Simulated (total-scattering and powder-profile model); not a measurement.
# What X-rays and neutrons weigh differently in CoAs₂

CoAs₂ in the orthorhombic space group Pnnm, with a = 5.064 Å, b = 5.856 Å and c = 3.100 Å (computed by DFT). Both functions were computed from this structure, cut at Q = 40 Å⁻¹.

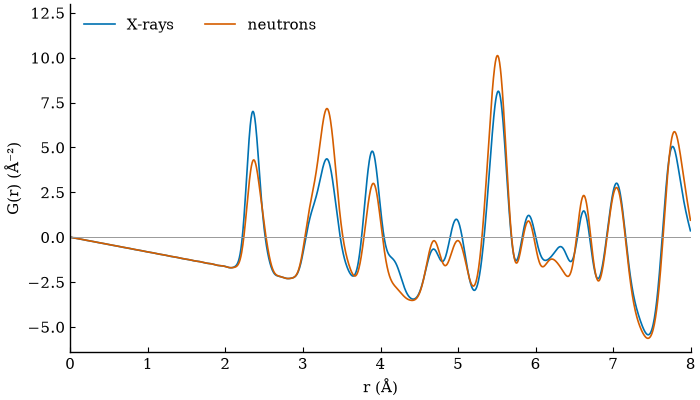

Every pair of atoms contributes at the same distance to both curves, but not with the same weight, since it counts by the product of what both atoms scatter. Co–Co pairs, nearest at 3.10 Å, have a weight of 0.76 with X-rays and 0.23 with neutrons (1 would be a pair of average scatterers). X-rays weigh atoms by their electrons (As 33 and Co 27), neutrons by nuclear scattering lengths (As 6.6 fm and Co 2.5 fm). Whether CoAs₂ takes this structure at room conditions isn't tested here.
